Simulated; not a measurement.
# C2H10AsIn: one molecule under many settings, part 2 of 2

Gaussian basis; the settings change from run to run.

## Step 7: revPBE/def2-SVP

Options: charge +1, multiplicity 2, atoms shaken by 0.03 Å, D3(BJ) with three-body dispersion, the search for lower states set to light.

Input file in.yaml:

```yaml
crystal:
  periodic: [false, false, false]
  atoms:
    - {symbol: C, position_ang: [-1.487875, 1.605600, -0.309097]}
    - {symbol: In, position_ang: [-0.234028, 0.302387, 0.975052]}
    - {symbol: C, position_ang: [1.873288, 0.624924, 0.949284]}
    - {symbol: As, position_ang: [-0.252527, -1.936103, -0.903405]}
    - {symbol: H, position_ang: [-2.380915, 1.184446, -0.495311]}
    - {symbol: H, position_ang: [-1.664894, 2.568435, 0.245414]}
    - {symbol: H, position_ang: [-0.982685, 1.878381, -1.266366]}
    - {symbol: H, position_ang: [-0.997134, -0.552773, 2.216716]}
    - {symbol: H, position_ang: [2.390164, -0.306864, 1.284116]}
    - {symbol: H, position_ang: [2.153724, 1.374530, 1.692622]}
    - {symbol: H, position_ang: [2.295099, 0.859201, -0.049607]}
    - {symbol: H, position_ang: [-0.655001, -3.362529, -0.579844]}
    - {symbol: H, position_ang: [1.062083, -2.439494, -1.555479]}
    - {symbol: H, position_ang: [-1.009943, -1.857816, -2.282974]}
basis:
  gaussian: {orbitals: def2-SVP}
total_charge: 1
magnetization: {spin_polarized: true, initial_magnetization: 1}
hamiltonian: {xc: {name: revPBE}, dispersion: d3bjatm}
scf: {lower_state_search: light}
output: {forces: true}
```

The run is started by

```bash
$ dft run in.yaml --threads 4 --pin off --events-out ev --progress --plain --max-ram 11315MiB
```

What it wrote, cut to the lines that bear on the results:

```text
Functional definition: revPBE
  name "revPBE"
  cite "Zhang & Yang, Phys. Rev. Lett. 80, 890 (1998) doi:10.1103/PhysRevLett.80.890"
  cite "Perdew, Burke & Ernzerhof, Phys. Rev. Lett. 77, 3865 (1996) doi:10.1103/PhysRevLett.77.3865"
[...]
1575 factors; their error is unknown
[...]
mean field -68229.33138622 eV, -2507.3816809416 hartree, gradient 2.7e-5 eV, S^2 0.755888; 6 other end points of the search recorded, 0 dependent functions left out
[...]
reference -68229.33144933 eV, -2507.3816832609 hartree; 38, 37 occupied and 98, 99 virtual orbitals, 1575 factors
Total energy: -68229.98472338 eV, -2507.4056906396 hartree
Atom 0 at    -1.487875     1.605600    -0.309097 Å, force     2.928842     4.467234    -0.692454 eV/Å
Atom 1 at    -0.234028     0.302387     0.975052 Å, force    -0.266308    -1.330860     0.706716 eV/Å
[...]
Atom 4 at    -2.380915     1.184446    -0.495311 Å, force    -3.796789    -2.710035    -0.438131 eV/Å
Atom 5 at    -1.664894     2.568435     0.245414 Å, force     0.429246    -0.572848     0.271284 eV/Å
Atom 6 at    -0.982685     1.878381    -1.266366 Å, force     0.318508    -0.436790     0.354216 eV/Å
Atom 7 at    -0.997134    -0.552773     2.216716 Å, force    -0.566265    -0.134981     0.391623 eV/Å
Atom 8 at     2.390164    -0.306864     1.284116 Å, force    -0.762790    -0.371446    -0.024604 eV/Å
Atom 9 at     2.153724     1.374530     1.692622 Å, force    -0.224457     0.739703     0.214795 eV/Å
Atom 10 at     2.295099     0.859201    -0.049607 Å, force    -0.216777     0.272056     0.082572 eV/Å
Atom 11 at    -0.655001    -3.362529    -0.579844 Å, force    -0.290283    -0.014825     0.255971 eV/Å
Atom 12 at     1.062083    -2.439494    -1.555479 Å, force    -0.173865     0.418646     0.235446 eV/Å
Atom 13 at    -1.009943    -1.857816    -2.282974 Å, force     0.266503     0.065301     0.749180 eV/Å
Dipole moment:     0.051802     0.379298    -0.262370 e Å
```

Wall time 4.8 s (4 threads of Intel Xeon Platinum 8259CL at 2.50GHz, shared host).

Largest force 5.386 eV/Å, ⟨S²⟩ 0.756.

## Step 8: B2GP-PLYP/def2-TZVP

Set apart from the defaults: unrestricted orbitals.

Input file in.yaml:

```yaml
crystal:
  periodic: [false, false, false]
  atoms:
    - {symbol: C, position_ang: [-1.480706, 1.616462, -0.293250]}
    - {symbol: In, position_ang: [-0.264898, 0.335714, 0.967699]}
    - {symbol: C, position_ang: [1.888667, 0.600548, 0.985966]}
    - {symbol: As, position_ang: [-0.225351, -1.936988, -0.945630]}
    - {symbol: H, position_ang: [-2.446420, 1.157566, -0.512043]}
    - {symbol: H, position_ang: [-1.668424, 2.562877, 0.220115]}
    - {symbol: H, position_ang: [-0.973522, 1.840260, -1.233693]}
    - {symbol: H, position_ang: [-1.023883, -0.593644, 2.228150]}
    - {symbol: H, position_ang: [2.397669, -0.303478, 1.324767]}
    - {symbol: H, position_ang: [2.151524, 1.409682, 1.672075]}
    - {symbol: H, position_ang: [2.261381, 0.866849, -0.004975]}
    - {symbol: H, position_ang: [-0.717263, -3.315754, -0.567864]}
    - {symbol: H, position_ang: [1.073569, -2.407953, -1.561202]}
    - {symbol: H, position_ang: [-0.985242, -1.861342, -2.251213]}
basis:
  gaussian: {orbitals: def2-TZVP}
magnetization: {spin_polarized: true, initial_magnetization: 0}
hamiltonian: {xc: {name: B2GP-PLYP}}
output: {forces: true}
```

Launched as before.

What it wrote, cut to the lines that bear on the results:

```text
Functional definition: B2GP-PLYP
  name "B2GP-PLYP"
  cite "Karton, Tarnopolsky, Lamère, Schatz & Martin, J. Phys. Chem. A 112, 12868 (2008) doi:10.1021/jp801805p"
  cite "Becke, Phys. Rev. A 38, 3098 (1988) doi:10.1103/PhysRevA.38.3098"
  cite "Lee, Yang & Parr, Phys. Rev. B 37, 785 (1988) doi:10.1103/PhysRevB.37.785"
[...]
1699 factors; integrals over basis functions are off by at most 1.2e-3 eV
[...]
mean field -68217.64087261 eV, -2506.9520624907 hartree, gradient 7.7e-6 eV, S^2 0.000000; 0 other end points of the search recorded, 0 dependent functions left out
15 core orbitals not correlated: weight in the atoms' cores, before any rotation towards them, 1.000 or more for the frozen orbitals, at most 0.000 for the correlated occupied ones
reference -68217.64103966 eV, -2506.9520686296 hartree; 23, 23 occupied and 182, 182 virtual orbitals, 1699 factors
[...]
Atom 4 at    -2.446420     1.157566    -0.512043 Å, force     0.088552     0.047046     0.015977 eV/Å
Atom 5 at    -1.668424     2.562877     0.220115 Å, force     0.011828    -0.084665    -0.055364 eV/Å
Atom 6 at    -0.973522     1.840260    -1.233693 Å, force    -0.051271    -0.019747     0.087522 eV/Å
Atom 7 at    -1.023883    -0.593644     2.228150 Å, force     0.030585     0.048546    -0.043082 eV/Å
Atom 8 at     2.397669    -0.303478     1.324767 Å, force    -0.042185     0.087178    -0.033526 eV/Å
Atom 9 at     2.151524     1.409682     1.672075 Å, force    -0.014678    -0.077117    -0.066348 eV/Å
Atom 10 at     2.261381     0.866849    -0.004975 Å, force    -0.031848    -0.026101     0.095984 eV/Å
Atom 11 at    -0.717263    -3.315754    -0.567864 Å, force     0.039263     0.125339    -0.020354 eV/Å
Atom 12 at     1.073569    -2.407953    -1.561202 Å, force    -0.106696     0.051659     0.060837 eV/Å
Atom 13 at    -0.985242    -1.861342    -2.251213 Å, force     0.060585     0.004689     0.117615 eV/Å
Dipole moment:     0.042247    -0.399178    -0.428978 e Å
```

Run time: 27 s. Hardware: 4 threads of Intel Xeon Platinum 8259CL at 2.50GHz, shared host; peak memory 1.2 GiB.

Largest force 0.311 eV/Å, dipole 2.82 D, ⟨S²⟩ 0.000.

## Step 9: MP2/ANO-RCC-VTZP

Edit in.yaml of step 8 so:

```diff
@@ -18,5 +18,5 @@
 basis:
-  gaussian: {orbitals: def2-TZVP}
-magnetization: {spin_polarized: true, initial_magnetization: 0}
-hamiltonian: {xc: {name: B2GP-PLYP}}
+  gaussian: {orbitals: ANO-RCC-VTZP}
+hamiltonian: {xc: {name: HF}}
+correlation: {method: mp2}
 output: {forces: true}
```

Same command.

What it wrote, cut to the lines that bear on the results:

```text
Functional definition: HF
  name "HF"
  cite "Fock, Z. Phys. 61, 126 (1930) doi:10.1007/BF01340294"
  parent pbe
[...]
1981 factors; integrals over basis functions are off by at most 1.1e-3 eV
[...]
mean field -223645.40545090 eV, -8218.8170580200 hartree, gradient 5.1e-6 eV, S^2 0.000000; 0 other end points of the search recorded, 0 dependent functions left out
29 core orbitals not correlated: weight in the atoms' cores, before any rotation towards them, 1.000 or more for the frozen orbitals, at most 0.000 for the correlated occupied ones
reference -223645.40545090 eV, -8218.8170580200 hartree; 23, 23 occupied and 259, 259 virtual orbitals, 1981 factors
second order -30.19864795 eV of doubles, -0.00000000 eV of singles
[...]
Total energy: -223675.60409885 eV, -8219.9268378628 hartree
Relativity: scalar
[...]
Atom 4 at    -2.446420     1.157566    -0.512043 Å, force     0.096230     0.022229     0.028110 eV/Å
Atom 5 at    -1.668424     2.562877     0.220115 Å, force     0.026017    -0.091907    -0.034241 eV/Å
Atom 6 at    -0.973522     1.840260    -1.233693 Å, force    -0.031618    -0.038355     0.094521 eV/Å
Atom 7 at    -1.023883    -0.593644     2.228150 Å, force     0.143631     0.167630    -0.245835 eV/Å
Atom 8 at     2.397669    -0.303478     1.324767 Å, force    -0.066298     0.072241    -0.033388 eV/Å
Atom 9 at     2.151524     1.409682     1.672075 Å, force    -0.039965    -0.072569    -0.060063 eV/Å
Atom 10 at     2.261381     0.866849    -0.004975 Å, force    -0.057640    -0.031315     0.085721 eV/Å
Atom 11 at    -0.717263    -3.315754    -0.567864 Å, force     0.138921     0.378432    -0.117343 eV/Å
Atom 12 at     1.073569    -2.407953    -1.561202 Å, force    -0.363926     0.121982     0.164758 eV/Å
Atom 13 at    -0.985242    -1.861342    -2.251213 Å, force     0.211374    -0.033251     0.358010 eV/Å
Dipole moment:     0.041937    -0.377524    -0.410845 e Å
```

Run time: 67 s. Hardware: 4 threads of Intel Xeon Platinum 8259CL at 2.50GHz, shared host; peak memory 2 GiB.

Largest force 0.519 eV/Å, dipole 2.69 D.

## Step 10: All runs side by side

```tsv
level	charge	multiplicity	geometry	functions	energy (eV)	time
LC-wPBE/def2-mTZVPP	0	1	relaxed	160	-68773.815	2.4 s
RPBE/def2-mTZVP	0	1	relaxed	140	-68252.457	1.9 s
PBE/def2-SVP	0	1	relaxed	136	-68229.649	1.2 s
PBE-QIDH/ANO-RCC-VTZP	0	1	relaxed	311	-223740.030	80 s
B2PLYP/def2-TZVP	0	1	relaxed	220	-68233.849	15 s
revPBE/def2-SVP	1	2	shaken	136	-68229.985	4.8 s
B2GP-PLYP/def2-TZVP	0	1	relaxed	220	-68228.104	27 s
MP2/ANO-RCC-VTZP	0	1	relaxed	311	-223675.604	67 s
```

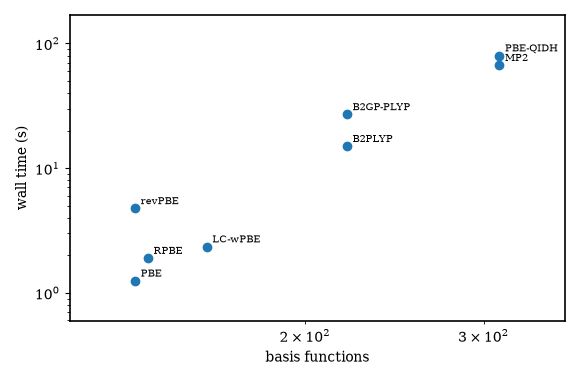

Wall time against the number of basis functions (shared host).

## Step 11: Summary of results

This closing draws on all 2 parts.

| quantity | value |
| --- | --- |
| runs | 8 |
| quickest | PBE/def2-SVP, 1.2 s |
| slowest | PBE-QIDH/ANO-RCC-VTZP, 80 s |
| spread of total energies, same state and geometry | 155511.9 eV |
| dipole, same state and geometry | 2.69 to 2.82 D |

What this shows: Run time spans a factor of 64, from PBE/def2-SVP to PBE-QIDH/ANO-RCC-VTZP. The jobs differ in tasks and options as well as level. Total energies at one charge and spin differ by 155512 eV between levels, so only differences within one level mean anything. Some of these runs are scalar-relativistic and others not, which shifts the totals of all-electron atoms past neon by several eV an atom and more; core potentials, where a basis has them, take the core out of the total altogether. At the PBE0-D4/def2-TZVP geometry and in the same state, the sound runs without point charges leave forces up to 0.86 eV/Å (RPBE/def2-mTZVP). At that geometry and state the dipole changes by 5 % between the lowest and highest value.
